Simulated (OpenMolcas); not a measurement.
# Os⁴⁺ among point charges: CASSCF and CASPT2 levels and susceptibility

Aim: the splitting of the states of Os⁴⁺ in the field of 8 point charges, its lowest levels with spin-orbit coupling and its magnetic susceptibility.

The numbers are computed with OpenMolcas 26.06 (state-averaged CASSCF and CASPT2, spin-orbit coupling by RASSI with atomic mean-field integrals), except any that are marked as measured or tabulated.

## (1) What is computed

- Species: Os⁴⁺ (osmium, Z = 76, 72 electrons)
- Basis: ANO-RCC-VDZP [7s6p4d2f1g], 68 functions
- Scalar Hamiltonian: DKH2, point nucleus
- Inactive shells: 1s 2s 2p 3s 3p 3d 4s 4p 4d 4f 5s 5p
- Active space: 4 electrons in 5 orbitals (5d)
- Some configurations of this space: 5d⁴
- Orbitals: optimised for each spin and parity, averaged over all roots

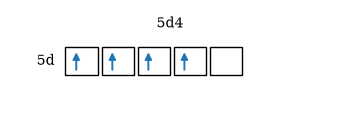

The shells outside the core, filled by Hund's rule for the drawing.

The ion sits among 8 point charges of -0.78 e arranged as a cube (Oh), 1.94 Å from the ion.

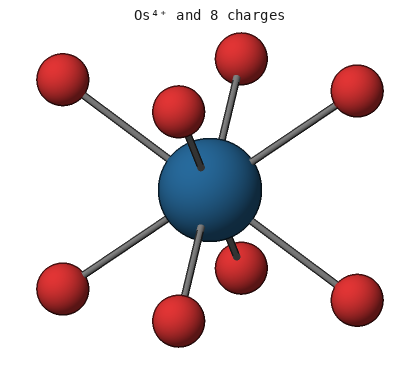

The ion and the point charges (red).

The work runs as a chain of OpenMolcas steps in one folder; each step below is one input file. Labels, J, g values, rates, χT and fits are worked out afterwards by a script from the matrices that RASSI stores. The input lists half of the charges; inversion (Group=XYZ) makes the rest.

## (2) One- and two-electron integrals

a.inp reads:

```
&GATEWAY
Coord
1

Os 0.0 0.0 0.0
Basis=ANO-RCC-VDZP
Group=XYZ
NoMove
AngMom=0.0 0.0 0.0
AMFI
XField
4 Angstrom 0
1.120060 1.120060 1.120060 -0.780000
1.120060 1.120060 -1.120060 -0.780000
1.120060 -1.120060 1.120060 -0.780000
1.120060 -1.120060 -1.120060 -0.780000
&SEWARD
```

Launch:

```console
$ OMP_NUM_THREADS=1 MOLCAS_MEM=1689 MOLCAS_PROJECT=a pymolcas a.inp > a.log
```

Output:

```text
Basis set label: OS.ANO-RCC...7S6P4D2F1G.

      Electronic valence basis set:
      ------------------
      Associated Effective Charge  76.000000 au
      Associated Actual Charge     76.000000 au
      Nuclear Model: Point charge

      Shell  nPrim  nBasis  Cartesian Spherical Contaminant
         s      24       7        X
         p      21       6        X
         d      15       4                 X
         f      11       2                 X
         g       4       1                 X
                  Relativistic Douglas-Kroll-Hess integrals:
                    - DKH order of Hamiltonian: 2
                    - DKH order of Properties : 0
                  Atomic mean-field integrals
```

## (3) Reference wave functions, quintets of even parity, 5 roots

a.inp reads:

```
&RASSCF
FileOrb=start.orb
Symmetry=1
Spin=5
nActEl=4 0 0
Inactive=15 19
Ras2=5 0
CIRoot=5 5 1
SDav=5
CIMx=300
Iter=120 100
PrWF=0.3
OrbListing=Nothing
MaxOrb=0
>>> COPY $Project.JobIph JOB001
```

start.orb holds the contracted functions of the basis, ordered by shell, or the orbitals of the step before.

Output (excerpt; [...] marks lines left out):

```text
[...]
      Number of active orbitals                  5
[...]
      Spin quantum number                      2.0
[...]
      Active orbitals                            5   0
[...]
      Number of CSFs                             5
      Number of root(s) required                 5
[...]
      Convergence after  9 iterations
[...]
      Natural orbitals and occupation numbers for root  1
      sym 1:   0.000000   1.000000   1.000000   1.000000   1.000000
      Natural orbitals and occupation numbers for root  2
      sym 1:   1.000000   1.000000   1.000000   0.000000   1.000000
      Natural orbitals and occupation numbers for root  3
      sym 1:   1.000000   0.000000   1.000000   1.000000   1.000000
::    RASSCF root number  1 Total energy: -17241.09302278
::    RASSCF root number  2 Total energy: -17241.09302278
::    RASSCF root number  3 Total energy: -17241.09302278
::    RASSCF root number  4 Total energy: -17241.07175460
::    RASSCF root number  5 Total energy: -17241.07175460
```

## (4) Reference wave functions, triplets of even parity, 45 roots

a.inp reads:

```
&RASSCF
FileOrb=start.orb
Symmetry=1
Spin=3
nActEl=4 0 0
Inactive=15 19
Ras2=5 0
CIRoot=45 45 1
SDav=45
CIMx=300
Iter=120 100
PrWF=0.3
OrbListing=Nothing
MaxOrb=0
>>> COPY $Project.JobIph JOB002
```

Launch:

```console
$ OMP_NUM_THREADS=1 MOLCAS_MEM=1689 MOLCAS_PROJECT=a pymolcas a.inp > a.log
```

Output (excerpt; [...] marks lines left out):

```text
[...]
      Number of active orbitals                  5
[...]
      Spin quantum number                      1.0
[...]
      Active orbitals                            5   0
[...]
      Number of CSFs                            45
      Number of root(s) required                45
[...]
      Convergence after  7 iterations
[...]
      Natural orbitals and occupation numbers for root  1
      sym 1:   0.863390   0.180191   1.043026   0.103419   1.809974
      Natural orbitals and occupation numbers for root  2
      sym 1:   0.101869   0.240927   1.114405   0.802677   1.740123
      Natural orbitals and occupation numbers for root  3
      sym 1:   0.101406   0.791688   1.728789   0.251926   1.126191
::    RASSCF root number  1 Total energy: -17241.02733407
::    RASSCF root number  2 Total energy: -17241.02733407
::    RASSCF root number  3 Total energy: -17241.02733407
[...]
::    RASSCF root number 27 Total energy: -17240.97146118
::    RASSCF root number 28 Total energy: -17240.96433641
::    RASSCF root number 29 Total energy: -17240.96433641
::    RASSCF root number 30 Total energy: -17240.96433641
```

## (5) CASSCF: singlets of even parity, 50 roots

a.inp reads:

```
&RASSCF
FileOrb=start.orb
Symmetry=1
Spin=1
nActEl=4 0 0
Inactive=15 19
Ras2=5 0
CIRoot=50 50 1
SDav=50
CIMx=300
Iter=120 100
PrWF=0.3
OrbListing=Nothing
MaxOrb=0
>>> COPY $Project.JobIph JOB003
```

Output (excerpt; [...] marks lines left out):

```text
[...]
      Number of active orbitals                  5
[...]
      Spin quantum number                      0.0
[...]
      Active orbitals                            5   0
[...]
      Number of CSFs                            50
      Number of root(s) required                50
[...]
      Convergence after  7 iterations
[...]
      Natural orbitals and occupation numbers for root  1
      sym 1:   1.899352   0.067098   0.067098   0.067098   1.899352
      Natural orbitals and occupation numbers for root  2
      sym 1:   0.049153   0.331246   1.638724   0.710290   1.270587
      Natural orbitals and occupation numbers for root  3
      sym 1:   1.659465   0.049680   0.732809   0.308216   1.249831
::    RASSCF root number  1 Total energy: -17241.00703513
::    RASSCF root number  2 Total energy: -17240.99049744
::    RASSCF root number  3 Total energy: -17240.99049744
[...]
::    RASSCF root number 27 Total energy: -17240.91440047
::    RASSCF root number 28 Total energy: -17240.91440047
::    RASSCF root number 29 Total energy: -17240.90890683
::    RASSCF root number 30 Total energy: -17240.90262242
```

## (6) State interaction with spin-orbit coupling

a.inp reads:

```
&RASSI
NrOfJobIphs=3 5 45 50
1 2 3 4 5
1 2 3 4 5 6 7 8 9 10 11 12 13 14 15 16 17 18 19 20 21 22 23 24 25 26 27
28 29 30 31 32 33 34 35 36 37 38 39 40 41 42 43 44 45
1 2 3 4 5 6 7 8 9 10 11 12 13 14 15 16 17 18 19 20 21 22 23 24 25 26 27
28 29 30 31 32 33 34 35 36 37 38 39 40 41 42 43 44 45 46 47 48 49 50
IphNames
JOB001
JOB002
JOB003
EJob
SpinOrbit
DIPRint=1.0
SOCoupling=1000.0
Subsets=2
Property=9
'ANGMOM' 1 'ANGMOM' 2 'ANGMOM' 3 'MLTPL  1' 1 'MLTPL  1' 2 'MLTPL  1' 3
'AMFI' 1 'AMFI' 2 'AMFI' 3
SOProperty=3
'ANGMOM' 1 'ANGMOM' 2 'ANGMOM' 3
```

Output (excerpt; [...] marks lines left out):

```text
SPIN-FREE ENERGIES:
  (Shifted by EMIN (a.u.) =     -17241.0930227802)
 SF State       Relative EMIN(au)   Rel lowest level(eV)    D:o, cm**(-1)      L_eff
     1             0.0000000000        0.0000000000              0.0000         2.0
     2             0.0000000000        0.0000000000              0.0000         2.0
     3             0.0000000000        0.0000000000              0.0000         2.0
     4             0.0212681793        0.5787366424           4667.8258         2.0
     5             0.0212681793        0.5787366424           4667.8258         2.0
     6             0.0656887110        1.7874808875          14417.0056         4.1
     7             0.0656887110        1.7874808875          14417.0056         4.1
     8             0.0656887110        1.7874808875          14417.0056         4.1
     9             0.0754537340        2.0532007003          16560.1805         4.6
    10             0.0754537340        2.0532007003          16560.1805         4.6
[...]
Eigenvalues of complex Hamiltonian:
   -----------------------------------
  (Shifted by EMIN (a.u.) =     -17241.0930227802)
 SO State       Relative EMIN(au)   Rel lowest level(eV)    D:o, cm**(-1)     J-value
     1            -0.0599530866        0.0000000000              0.0000         0.4
     2            -0.0393826097        0.5597511922           4514.6978         0.9
     3            -0.0393826097        0.5597511921           4514.6978         1.0
     4            -0.0393826097        0.5597511922           4514.6978         1.0
     5            -0.0238559994        0.9822517818           7922.3949         1.7
     6            -0.0238559994        0.9822517818           7922.3949         1.8
     7            -0.0238559994        0.9822517818           7922.3949         1.5
     8            -0.0174445403        1.1567164719           9329.5475         1.8
     9            -0.0174445403        1.1567164718           9329.5475         1.8
    10            -0.0093709416        1.3764102841          11101.4976         2.6
    11            -0.0093709416        1.3764102841          11101.4976         2.2
[...]
```

These steps: 21 s of run time, 1 thread of Arm Neoverse V2, shared host.

Spin-free states, with their symmetry labels:

| state | degeneracy | E (cm-1) | free-ion L (%) |
| --- | --- | --- | --- |
| 5T2 | 3 | 0 | D (100) |
| 5E | 2 | 4668 | D (100) |
| 3T1 | 3 | 14417 | H (60) |
| 3T2 | 3 | 16560 | H (71) |
| 3T1 | 3 | 18344 | H (67) |
| 1A1 | 1 | 18872 | G (49) |
| 3T2 | 3 | 20230 | G (72) |
| 3E | 2 | 20470 | H (80) |
| 3T1 | 3 | 21047 | P (55) |
| 1T1 | 3 | 22502 | I (65) |
| 3T2 | 3 | 23741 | F (71) |
| 3A2 | 1 | 23943 | F (100) |
| 3T1 | 3 | 24039 | H (46) |
| 3E | 2 | 24564 | G (78) |
| 1T2 | 3 | 25835 | I (95) |
| 3A1 | 1 | 26680 | G (100) |
| 1E | 2 | 27604 | G (67) |
| 3T1 | 3 | 28243 | G (45) |
| 1A1 | 1 | 28388 | I (50) |
| 3T2 | 3 | 28914 | D (88) |
| 1T2 | 3 | 29311 | I (65) |
| 1A2 | 1 | 29748 | I (96) |
| 1T1 | 3 | 29934 | G (64) |
| 3E | 2 | 31769 | D (95) |

With spin-orbit coupling:

```
E (cm-1)  Degeneracy  Label  2S+1
     0.0           1     A1     5
    4515           3     T1     5
    7922           3     T2     5
    9330           2      E     5
   11101           3     T1     5
   12297           3     T2     5
   14711           1     A2     5
   15031           1     A1     5
   15248           2      E     5
   15390           3     T2     5
   15452           3     T1     5
   18659           1     A1     5
   21968           2      E     3
   22223           3     T1     3
   23198           3     T2     3
   24357           1     A2     3
   25152           1     A1     3
   25908           3     T1     3
   26025           3     T2     3
   27341           3     T1     3
   27941           2      E     3
   28139           3     T2     3
   29886           3     T2     3
   29886           2      E     3
```

The table of states holds 24 of 43 computed; the rest, higher up, is left out.

Powder χT (cm³ K/mol): 0.00 at 2 K, 0.00 at 5 K, 0.00 at 10 K, 0.00 at 20 K, 0.01 at 50 K, 0.02 at 100 K, 0.03 at 150 K, 0.04 at 200 K, 0.05 at 250 K, 0.06 at 300 K.

A ligand-field fit to the states below 45000 cm-1 gives 10Dq = -4883 cm-1, B = 857 cm-1 and C = 3523 cm-1 (C/B = 4.11), with a deviation of 49 cm-1.

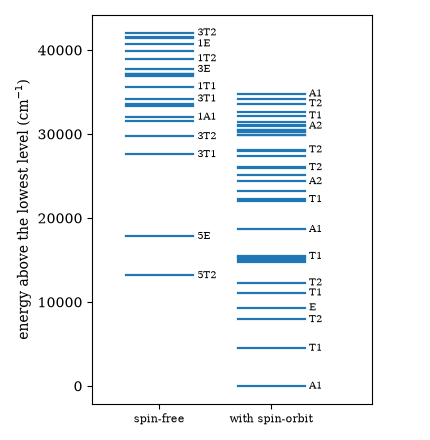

The states in the field without (left) and with (right) spin-orbit coupling.

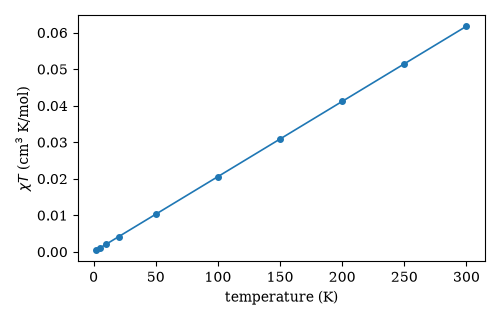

χT against temperature.

(Part 1 of 2 ends here.)
